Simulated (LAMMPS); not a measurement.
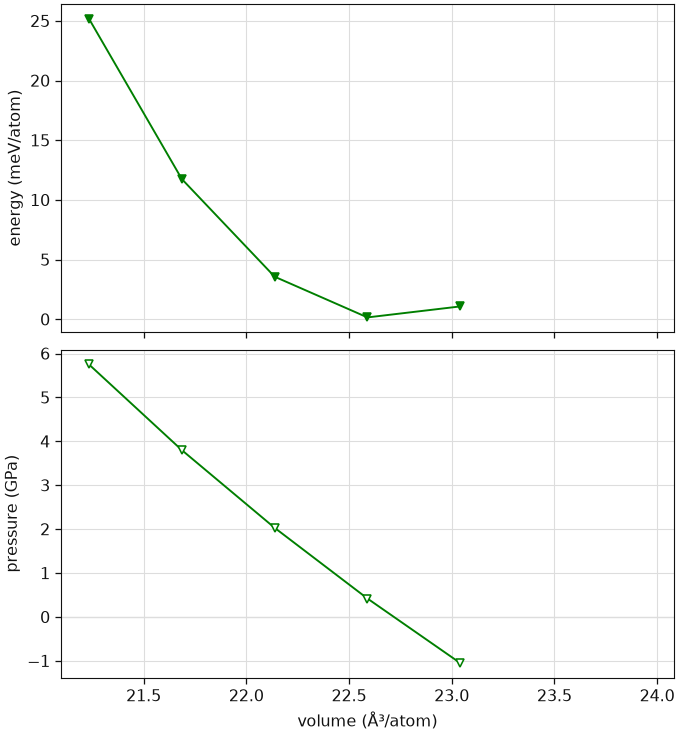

The plot gives the computed energy and pressure against volume for GaAs, space group F-43m (No. 216).

Cell as given: a = 3.998 Å, b = 3.998 Å, c = 3.998 Å, α = 60.00°, β = 60.00°, γ = 60.00°; 2 atoms.

Method: interatomic potential or force field; energies at scaled volumes of the given cell, shape and fractions fixed unless a setting frees them, counted from the fit's minimum, third-order Birch-Murnaghan fit (LAMMPS 22 Jul 2025 update 4).

```csv
setting,value
method,analytic-bond-order
potentials,GaAs.bop.table
```

The points at volume 23.49 Å³/atom and 23.95 Å³/atom are left out of the plot. What values does the calculation give there?

| volume (Å³/atom) | energy (meV/atom) | pressure (GPa) |
| --- | --- | --- |
| 23.49 | 5.93 | −2.37 |
| 23.95 | 14.36 | −3.58 |

Timing: the LAMMPS run behind this took 0.16 s of wall time on one thread of Arm Neoverse V1. The command was `lmp -in in.lammps -log none -nocite`. The host was shared with other jobs, which can slow a run.
